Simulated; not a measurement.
## Geometry relaxation, with input and output: TiGa26As27 (part 1 of 3)

- system: TiGa26As27 (defect cell, 54 atoms in the cell)
- method: DFT LDA, scalar-relativistic, plane waves, PAW, spin-polarised

The structure derives from a Materials Project entry. It belongs to a series of runs on one base structure; here: Ti on a Ga site (a), charge +0, atoms relaxed at the host's cell, started again with a moment of 3 μB.

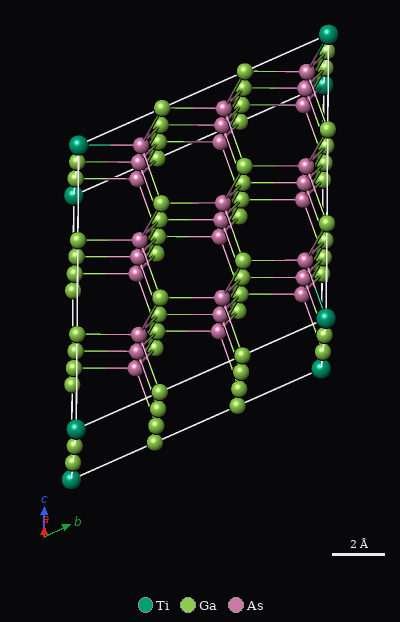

Figure 1. The input geometry (ball-and-stick view of the cell of the calculation, seen at an oblique angle). Near neighbours in the crystal (not all of them lie inside the picture): Ti has 4 As at 2.45 Å; Ga has 4 As at 2.42 to 2.44 Å; As has 4 Ga at 2.42 to 2.43 Å; As has 3 Ga at 2.44 Å and 1 Ti at 2.45 Å.

Input file:
```yaml
crystal:
  lattice:
    - [8.4050723565, 0.0, 8.4050723565]
    - [8.4050723565, 8.4050723565, 0.0]
    - [0.0, 8.4050723565, 8.4050723565]
  atoms:
    - { symbol: Ti, position: [0.0002006392, 0.0001067864, -0.0001913326], spin: 3.0 }
    - { symbol: Ga, position: [0.0006801218, 0.3342995097, 2.56319e-05] }
    - { symbol: Ga, position: [0.000713412, 0.6651894425, 4.49422e-05] }
    - { symbol: Ga, position: [0.3344311171, 0.0004681221, 4.40584e-05] }
    - { symbol: Ga, position: [0.3335859023, 0.3333461606, -0.0001630358] }
    - { symbol: Ga, position: [0.3344735556, 0.6651487551, 4.6102e-05] }
    - { symbol: Ga, position: [0.665391147, 0.0004537336, 4.7069e-05] }
    - { symbol: Ga, position: [0.6653718991, 0.3342198217, 5.39969e-05] }
    - { symbol: Ga, position: [0.6667422136, 0.6665193925, 0.0003551178] }
    - { symbol: Ga, position: [0.0006625686, 0.0004597113, 0.3338524732] }
    - { symbol: Ga, position: [0.000495886, 0.3333557035, 0.3328978057] }
    - { symbol: Ga, position: [0.0006716872, 0.6650947843, 0.3338982754] }
    - { symbol: Ga, position: [0.3335699319, 0.0002686923, 0.3329054865] }
    - { symbol: Ga, position: [0.3335822001, 0.3333375302, 0.3329213686] }
    - { symbol: Ga, position: [0.3337049717, 0.6666632381, 0.3330652616] }
    - { symbol: Ga, position: [0.6652764474, 0.0004309279, 0.3339419822] }
    - { symbol: Ga, position: [0.6668855831, 0.3334775247, 0.3330752745] }
    - { symbol: Ga, position: [0.6668945599, 0.6666717393, 0.3330779665] }
    - { symbol: Ga, position: [0.0006683102, 0.000466772, 0.6647090147] }
    - { symbol: Ga, position: [0.0006665909, 0.3342406632, 0.6647171126] }
    - { symbol: Ga, position: [0.0009629412, 0.666527851, 0.6661200915] }
    - { symbol: Ga, position: [0.3343721744, 0.000460029, 0.6647791144] }
    - { symbol: Ga, position: [0.3336924168, 0.3334798343, 0.6662545637] }
    - { symbol: Ga, position: [0.3337164215, 0.6666650904, 0.6662396779] }
    - { symbol: Ga, position: [0.6667032211, 0.0007383539, 0.6661397782] }
    - { symbol: Ga, position: [0.6668923347, 0.3334825057, 0.6662418836] }
    - { symbol: Ga, position: [0.6667131415, 0.6665090328, 0.6661606745] }
    - { symbol: As, position: [0.2503054172, 0.2500773306, 0.2496473551] }
    - { symbol: As, position: [0.2504687077, 0.583245244, 0.2498501135] }
    - { symbol: As, position: [0.2504577305, 0.9165380194, 0.2498459252] }
    - { symbol: As, position: [0.583477108, 0.2502294807, 0.249859892] }
    - { symbol: As, position: [0.5835427834, 0.5833170663, 0.2499456934] }
    - { symbol: As, position: [0.5834675642, 0.9165385816, 0.2498522386] }
    - { symbol: As, position: [0.9167605471, 0.2502610294, 0.2498284274] }
    - { symbol: As, position: [0.9167671403, 0.5832575867, 0.2498481434] }
    - { symbol: As, position: [0.916200597, 0.9160079062, 0.2518445867] }
    - { symbol: As, position: [0.2504592065, 0.2502577178, 0.5828333032] }
    - { symbol: As, position: [0.2505580694, 0.5833196633, 0.5829035452] }
    - { symbol: As, position: [0.2504619721, 0.9165368788, 0.582818695] }
    - { symbol: As, position: [0.5835303261, 0.2503337826, 0.5829137416] }
    - { symbol: As, position: [0.5835517844, 0.5833189749, 0.5829128422] }
    - { symbol: As, position: [0.5837838707, 0.9164836314, 0.5833427724] }
    - { symbol: As, position: [0.916761951, 0.2502628746, 0.582807953] }
    - { symbol: As, position: [0.9166925902, 0.5836459489, 0.5833001536] }
    - { symbol: As, position: [0.9166790202, 0.9165008602, 0.583260083] }
    - { symbol: As, position: [0.2504714351, 0.2502672991, 0.916122649] }
    - { symbol: As, position: [0.2505064798, 0.5832550873, 0.9161099916] }
    - { symbol: As, position: [0.252233969, 0.9160760082, 0.9156995588] }
    - { symbol: As, position: [0.5834840613, 0.2502523134, 0.9161146311] }
    - { symbol: As, position: [0.5838846287, 0.5836306254, 0.9161340964] }
    - { symbol: As, position: [0.5838584386, 0.9164973263, 0.9161191067] }
    - { symbol: As, position: [0.9162987766, 0.2521406015, 0.9156331968] }
    - { symbol: As, position: [0.9167181087, 0.5837148711, 0.916095841] }
    - { symbol: As, position: [0.9163234502, 0.916120853, 0.9156374162] }
  host:
    lattice:
      - [0.0, 2.8016907855, 2.8016907855]
      - [2.8016907855, 0.0, 2.8016907855]
      - [2.8016907855, 2.8016907855, 0.0]
    atoms:
      - { symbol: Ga, position: [0.0, 0.0, 0.0] }
      - { symbol: As, position: [0.75, 0.75, 0.75] }
basis:
  ecutwfc: 420
  xc_grid: 2
kpoints:
  mp_grid: { grid: [2, 2, 2], shift: [0.0, 0.0, 0.0] }
hamiltonian:
  xc: lda
scf:
  occupations: { method: gaussian, width: 0.02 }
output:
  forces: true
  stress: false
  eigenvalues: true
  populations: true
  charged_corrections:
    defect_position: [0.0, 0.0, 0.0]
    epsilon: [[15.8256, 0.0, 0.0], [0.0, 15.8256, 0.0], [0.0, 0.0, 15.8256]]
  write_density: true
  write_potential: true
  elf: true
  volumetric_format: npy
magnetization:
  spin_polarized: true
relax:
  adjacent_minimum: "off"
  f_tol: 0.025
  max_steps: 45
```

Machine: 8 threads of Intel Xeon (Granite Rapids), 64 GiB of memory available, shared host.

Launched with:
```bash
dft run input.yaml --threads 8 --pin off --max-ram 20480MiB --backend cpu --events-out ev --progress --plain --runs-dir out
```

What the program printed:
```
Warning: where an SCF of this run starts from atoms to list the orders of its open shells, Ti (site 0, from 0) starts with 2.00 μB on its 3d shell, in the place of the 3.00 μB that the deck gives it: its open shells can hold no more by Hund's first rule. To start from spheres of the given moment, type scf.initial_density.shell_occupations: []
Engine: dft, x86_64-unknown-linux-gnu
Pseudopotentials: kind: paw
Pseudopotential: Ti, paw, valence charge 12, recommended cutoff 420 eV (normal), Ti.paw
Pseudopotential: Ga, paw, valence charge 13, recommended cutoff 420 eV (normal), Ga.paw
Pseudopotential: As, paw, valence charge 15, recommended cutoff 420 eV (normal), As.paw
Functional definition: SPW92
  exchange = slater_x
  correlation = pw_c
Crystal: 54 atoms, lattice volume = 1187.557 Å³
Basis set: ecut = 420 eV, 23289 PW (Γ), exchange–correlation on 160×160×160 points (8 copies of the dense FFT grid, shifted against one another)
Bands: 455, of which v1, the nominal top of the filled ones, is band 378 counted from 1 (377 counted from 0)
Symmetry: 1 space group operations
Space group: P1 (ITA 1), of the structure as read, at distance tolerance 1.1e-4 Å
Magnetic group: BNS 1.1 (UNI 1), of the structure as read, at distance tolerance 1.1e-4 Å
k-points: 8
Non-local potential: Ti, projectors of the file, l = 0: 3, l = 1: 2, l = 2: 3, l = 3: 1
Non-local potential: Ga, projectors of the file, l = 0: 2, l = 1: 2, l = 2: 3, l = 3: 1
Non-local potential: As, projectors of the file, l = 0: 2, l = 1: 2, l = 2: 3, l = 3: 1
PAW form: soft (Blöchl's): semilocal exchange-correlation on the pseudo side does not see the compensation charge
PAW frozen core: Ti, regenerated for the run's functional, and the local potential with it (the file was generated under x = pbe(κ = 0.804, μ = 0.2195149727645171), c = pbe(β = 0.06672455060314922))
PAW frozen core: Ga, regenerated for the run's functional, and the local potential with it (the file was generated under x = pbe(κ = 0.804, μ = 0.2195149727645171), c = pbe(β = 0.06672455060314922))
PAW frozen core: As, regenerated for the run's functional, and the local potential with it (the file was generated under x = pbe(κ = 0.804, μ = 0.2195149727645171), c = pbe(β = 0.06672455060314922))
PAW one-centre angular grid: Ti, 590 points (default); XC on 64 Gauss nodes
PAW one-centre angular grid: Ga, 590 points (default); XC on 64 Gauss nodes
PAW one-centre angular grid: As, 590 points (default); XC on 64 Gauss nodes
Initial density: superposition of atomic densities (chi_scale 0.1, normalization cell, long waves kept (reshape's long-wave potential 0.12 eV rms))
Starting moments: Σ|m| = 3 μB on 1 of 54 sites
Initial wavefunctions: pseudopotential atomic-orbital guess
Functional: x = slater, c = lda
SCF iter   1: F=—  HF=-227743.267246 eV  |F-HF|=—  |Δ(HF+E_count)|=         —  Δρ=2.09e-2 (↑1.89e-2 ↓2.09e-2)  dr2=2.99e1  dr2_m=1.43e-1  M=1.223 μB ∫|m|=1.996 μB  β_m=0.30  ethr=3.10e-3  ⟨swp⟩=6.0  Hψ=27216  notcnv=0  defer=45
Mixer restart at iter 1: flushing history
preconditioner: auto → Kerker (q_TF=auto, 2.530 Å⁻¹)  [metal: Δε(μ)=0.008 eV  Ē_g=13.875 eV  σ=0.020 eV  W_gap=0.21  n_scr=330 (ndim 8)  ℏωp=23.5 eV  f_vac=0.000  D(μ)=37.38/eV (n_scr^D=282)]
spin=Collinear: Kerker preconditioning applied to the charge; magnetization (m = ρ↑ − ρ↓) channel mixes plain (no charge-response kernel on spin).
SCF iter   2: F=—  HF=-227740.985853 eV  |F-HF|=—  |Δ(HF+E_count)|=    2.28e0  Δρ=1.63e-2 (↑1.45e-2 ↓1.63e-2)  dr2=1.87e1  dr2_m=1.20e-1  M=1.023 μB ∫|m|=1.926 μB  β_m=0.65  ethr=3.10e-3  ⟨swp⟩=2.0  Hψ=8482  notcnv=0  defer=1066
preconditioner: auto → Resta (q_TF=auto, 2.530 Å⁻¹)  ε∞=3.8  [insulator: Δε(μ)=0.030 eV  Ē_g=14.085 eV  σ=0.020 eV  W_gap=0.58  n_scr=330 (ndim 8)  ℏωp=23.5 eV  f_vac=0.000  D(μ)=28.91/eV (n_scr^D=168)  ε∞_Penn≈3.8]
spin=Collinear: Resta preconditioning applied to the charge; magnetization (m = ρ↑ − ρ↓) channel mixes plain (no charge-response kernel on spin).
SCF iter   3: F=—  HF=-227737.142067 eV  |F-HF|=—  |Δ(HF+E_count)|=    3.84e0  Δρ=5.33e-3 (↑5.33e-3 ↓4.25e-3)  dr2=1.04e0  dr2_m=2.92e-2  M=1.000 μB ∫|m|=1.462 μB  β_m=0.59  ethr=2.48e-3  ⟨swp⟩=2.4  Hψ=8646  notcnv=0  defer=1158
SCF iter   4: F=—  HF=-227736.733662 eV  |F-HF|=—  |Δ(HF+E_count)|=   4.08e-1  Δρ=2.29e-3 (↑2.29e-3 ↓1.50e-3)  dr2=1.82e-1  dr2_m=1.19e-2  M=0.951 μB ∫|m|=1.325 μB  β_m=0.74  ethr=1.37e-4  ⟨swp⟩=3.6  Hψ=14689  notcnv=0  defer=1099
SCF iter   5: F=—  HF=-227736.896261 eV  |F-HF|=—  |Δ(HF+E_count)|=         —  Δρ=2.77e-3 (↑2.77e-3 ↓1.21e-3)  dr2=1.08e-1  dr2_m=3.83e-2  M=0.750 μB ∫|m|=0.945 μB  β_m=0.74  ethr=2.41e-5  ⟨swp⟩=2.9  Hψ=13551  notcnv=0  defer=1099
SCF iter   6: F=—  HF=-227736.874140 eV  |F-HF|=—  |Δ(HF+E_count)|=   2.21e-2  Δρ=6.49e-4 (↑5.73e-4 ↓6.49e-4)  dr2=3.41e-2  dr2_m=7.45e-5  M=0.818 μB ∫|m|=0.978 μB  β_m=0.72  ethr=1.43e-5  ⟨swp⟩=3.5  Hψ=13832  notcnv=0  defer=1099
SCF iter   7: F=—  HF=-227736.884458 eV  |F-HF|=—  |Δ(HF+E_count)|=   1.03e-2  Δρ=3.21e-4 (↑3.21e-4 ↓2.37e-4)  dr2=1.17e-3  dr2_m=6.71e-4  M=0.763 μB ∫|m|=0.921 μB  β_m=0.79  ethr=4.52e-6  ⟨swp⟩=3.1  Hψ=13573  notcnv=0  defer=1099
SCF iter   8: F=—  HF=-227736.884452 eV  |F-HF|=—  |Δ(HF+E_count)|=   5.93e-6  Δρ=9.00e-5 (↑9.00e-5 ↓7.25e-5)  dr2=6.49e-4  dr2_m=3.81e-6  M=0.781 μB ∫|m|=0.933 μB  β_m=0.66  ethr=1.55e-7  ⟨swp⟩=2.0  Hψ=13565  notcnv=0  defer=1099
SCF iter   9: F=—  HF=-227736.884324 eV  |F-HF|=—  |Δ(HF+E_count)|=   1.28e-4  Δρ=6.79e-5 (↑6.79e-5 ↓2.13e-5)  dr2=2.22e-4  dr2_m=9.30e-6  M=0.778 μB ∫|m|=0.930 μB  β_m=0.82  ethr=8.60e-8  ⟨swp⟩=2.0  Hψ=12791  notcnv=0  defer=1099
SCF iter  10: F=—  HF=-227736.884316 eV  |F-HF|=—  |Δ(HF+E_count)|=   8.03e-6  Δρ=1.38e-5 (↑1.38e-5 ↓9.30e-6)  dr2=5.38e-6  dr2_m=7.66e-7  M=0.773 μB ∫|m|=0.924 μB  β_m=0.78  ethr=2.94e-8  ⟨swp⟩=2.0  Hψ=13322  notcnv=0  defer=1099
SCF iter  11: F=—  HF=-227736.884315 eV  |F-HF|=—  |Δ(HF+E_count)|=   5.35e-7  Δρ=1.33e-5 (↑1.33e-5 ↓3.68e-6)  dr2=8.49e-6  dr2_m=3.29e-7  M=0.775 μB ∫|m|=0.926 μB  β_m=0.69  ethr=7.12e-10  ⟨swp⟩=14.0  Hψ=65047  notcnv=0
SCF iter  12: F=—  HF=-227736.884315 eV  |F-HF|=—  |Δ(HF+E_count)|=   2.66e-7  Δρ=1.09e-5 (↑1.09e-5 ↓1.78e-6)  dr2=5.43e-6  dr2_m=2.58e-7  M=0.774 μB ∫|m|=0.926 μB  β_m=0.77  ethr=7.12e-10  ⟨swp⟩=7.0  Hψ=43345  notcnv=0
SCF iter  13: F=-227736.884315 eV  HF=-227736.884315 eV  |F-HF|=6.61e-9  |Δ(HF+E_count)|=   1.94e-7  Δρ=4.14e-7 (↑4.14e-7 ↓3.91e-7)  dr2=8.32e-9  dr2_m=6.29e-11  M=0.774 μB ∫|m|=0.925 μB  ethr=7.12e-10  ⟨swp⟩=7.3  Hψ=41690  notcnv=0
SCF 1 converged in 13 iterations: F = -227736.884315 eV  dr2 = 8.32e-9
  greatest PAW one-centre occupation: 0.999 electrons in one spin orbital (limit 2), on the As atom at site 50 (counted from 0), in its partial waves of l = 2
relax step   1: F+E_penalty+E_count = -227736.88431483 eV  Δ(F+E_penalty+E_count) = +0.000e0 eV  max|allowed force component| = 2.850e-3 eV/Å  Δτ_max = 0.0000 Å  (13 SCF iters, dr2 threshold 1.56e-5 eV, accepted)
Initial density: handed on by an earlier stage of this run
Starting moments: Σ|m| = 3 μB on 1 of 54 sites; this step starts from the density that it was given
Initial wavefunctions: those handed on with the density
iter 1 solved again at ethr=1.09e-12 eV; its pass at ethr=3.10e-3 eV (dr2=8.20e-9 eV) is discarded
SCF iter   1: F=—  HF=-227736.884315 eV  |F-HF|=—  |Δ(HF+E_count)|=         —  Δρ=4.16e-7 (↑4.16e-7 ↓3.91e-7)  dr2=8.24e-9  dr2_m=5.87e-11  M=0.774 μB ∫|m|=0.925 μB  β_m=0.65  ethr=1.09e-12  ⟨swp⟩=2.8  Hψ=22835  notcnv=0
preconditioner: auto → Resta (q_TF=auto, 2.530 Å⁻¹)  ε∞=3.7  [insulator: Δε(μ)=0.033 eV  Ē_g=14.327 eV  σ=0.020 eV  W_gap=0.75  n_scr=330 (ndim 8)  ℏωp=23.5 eV  f_vac=0.064  D(μ)=18.79/eV (n_scr^D=112)  ε∞_Penn≈3.7]
spin=Collinear: Resta preconditioning applied to the charge; magnetization (m = ρ↑ − ρ↓) channel mixes plain (no charge-response kernel on spin).
SCF iter   2: F=-227736.884315 eV  HF=-227736.884315 eV  |F-HF|=2.85e-9  |Δ(HF+E_count)|=  7.57e-10  Δρ=2.20e-7 (↑2.20e-7 ↓2.09e-7)  dr2=2.98e-9  dr2_m=2.04e-11  M=0.774 μB ∫|m|=0.925 μB  ethr=1.09e-12  ⟨swp⟩=4.8  Hψ=39104  notcnv=0
SCF 2 converged in 2 iterations: F = -227736.884315 eV  dr2 = 2.98e-9
relax step   2: F+E_penalty+E_count = -227736.88431484 eV  Δ(F+E_penalty+E_count) = -3.027e-9 eV  max|allowed force component| = 2.844e-3 eV/Å  Δτ_max = 0.0000 Å  (2 SCF iters, accepted)
```

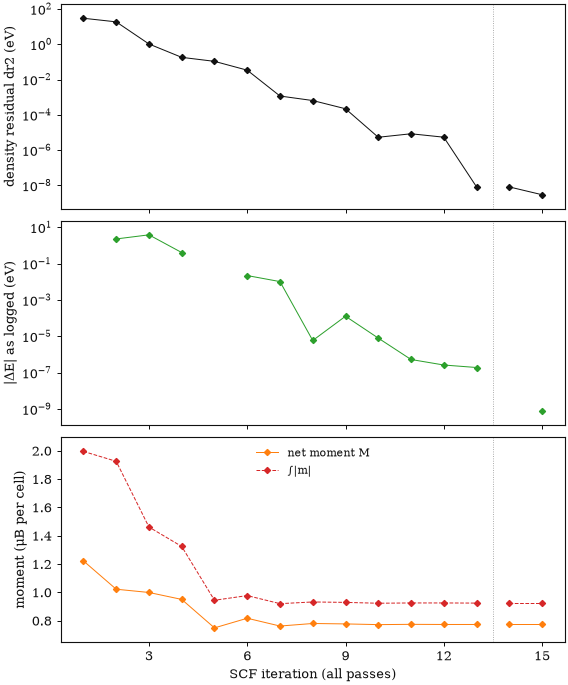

Figure 2. Convergence of the self-consistent field: density residual dr2, size of the energy change and magnetic moment against the SCF iteration. The dotted lines part the SCF passes of the relaxation: geometry steps, rejected trials and re-solves on a re-selected basis. The passes take 13 and 2 iterations. The net moment goes from 1.2 to 0.8 μB per cell.

```
SCF converged after 2 iterations
Magnetization: 0.7736 μB (377.8868 up, 377.1132 down)
Absolute magnetization: 0.9156 μB (∫|ρ↑−ρ↓|, with the PAW one-centre terms)
Spin contamination: 0.0188 ħ² per cell (⟨S²⟩ above its minimum at these occupations)
Per-site moments (μB) at R_I (Å): [(0.49807450053538227, 1.0090038330249167), (0.0032701512318060277, 0.9985463257369683), (0.003273514398962059, 0.9985622855009926), (0.0032879316174003587, 0.9985940921484406), (-0.0002692283983932198, 1.0001042598903276), (0.0032777014792107523, 0.9985292860472017), (0.0032871620734590684, 0.9985529477153703), (0.0032695874098255502, 0.9985291223894165), (0.0004522464804094571, 0.9992242390413438), (0.0032519073730660165, 0.9985169462325483), (-0.0002695022229674393, 1.0001008203809296), (0.003241318616446806, 0.9984944371304304), (-0.00026935497046376027, 1.0000972448513348), (-0.000269562510877836, 1.000106682181274), (8.28676755700381e-5, 1.0002142685444368), (0.0032529687054719822, 0.998488757416649), (8.280751690597693e-5, 1.0002168273459962), (8.293001425503627e-5, 1.0002024568428334), (0.003265122411207847, 0.9985034874019276), (0.0032466216477539315, 0.9985090977644225), (0.0004482812209991735, 0.9992424718294409), (0.0032624520544748685, 0.9985342258734361), (8.29593959931923e-5, 1.0002145877336797), (8.306300677797807e-5, 1.0002043554757407), (0.000450368621259658, 0.9992436761211669), (8.298794355986386e-5, 1.000208775357396), (0.0004485170671254968, 0.9992589785164926), (-0.00017232468350605296, 1.0000972448513348), (0.0007816674748794719, 1.0000688765402892), (0.0007881363055694085, 1.0000609342186182), (0.0007817708778160988, 1.0000763441036256), (-8.204748475770496e-5, 0.9992242390413438), (0.0007866623532711798, 1.000045717114134), (0.0007820973475494053, 1.0000854450827965), (0.0007828649033808623, 1.0000485526525946), (-0.007819688326850096, 1.0045415304245338), (0.0007834352844100141, 1.0000502842919259), (-8.227068277891996e-5, 0.9992424718294409), (0.0007879081963009049, 1.000053059365581), (-8.215322892195442e-5, 0.9992436761211669), (-8.223468752630441e-5, 0.9992589785164926), (-0.0009220546174613707, 0.998488757416649), (0.0007818847783795206, 1.0000455435889053), (-0.0009188840889681601, 0.9984944371304304), (-0.000921968400869105, 0.9985034874019276), (0.0007920093820754324, 1.0000457961322815), (0.0007932798436249646, 1.0000508538305672), (-0.007818900357188876, 1.0045685520771332), (0.0007935100512033213, 1.0000585864048186), (-0.0009245716241331744, 0.9985291223894165), (-0.0009282251594489377, 0.9985529477153703), (-0.00782029313809238, 1.0045521165174753), (-0.0009259284098992486, 0.9985463257369683), (-0.007820613906436766, 1.0045978821908785)]
Free energy (F): -227736.884315 eV
Harris-Foulkes:  -227736.884315 eV  (|F-HF|=2.85e-9)
Internal energy: -227736.880557 eV  (E = F + TS)
E sigma→0 (E₀):  -227736.882436 eV
Entropy (-TS):   -0.003758 eV (-0.070 meV/atom)
Fermi energy:    8.846436 eV
--- Per-component energies (eV) ---
  E_band       = -8623.496076
  E_kinetic    = 6126.454775
  E_local      = -104049.525330  (includes V_loc(G=0)·N_el)
  E_nonlocal   = -6854.983428
  E_hartree    = 52390.690080
  E_xc         = -4033.499005
  E_vxc        = -3814.718961  (∫ρ·V_xc dr)
  E_paw        = -98086.028904  (= ΣΔE_a)
  E_vpaw       = -4812.101341  (= ΣTr[D̂ρ^β])
  E_aug_tail   = -0.002673  (compensation charges beyond the density's cutoff)
  E_ewald      = -73331.283712
  E_core_change = 101.297639  (= ΣΔE_core)
  E_smearing   = -0.003758  (= −TS)
  E_closure    = -0.000000  (closes the sum)
  Σ components = -227736.884315   (vs F -227736.884315, Δ=0.00e0)
```

Time and hardware: the LDA relaxation behind this (54 atoms in its input) took 3.8 min of wall time on 8 threads of Intel Xeon 6975P-C (Granite Rapids). The machine was shared, so the time is rough. The program was a development build.
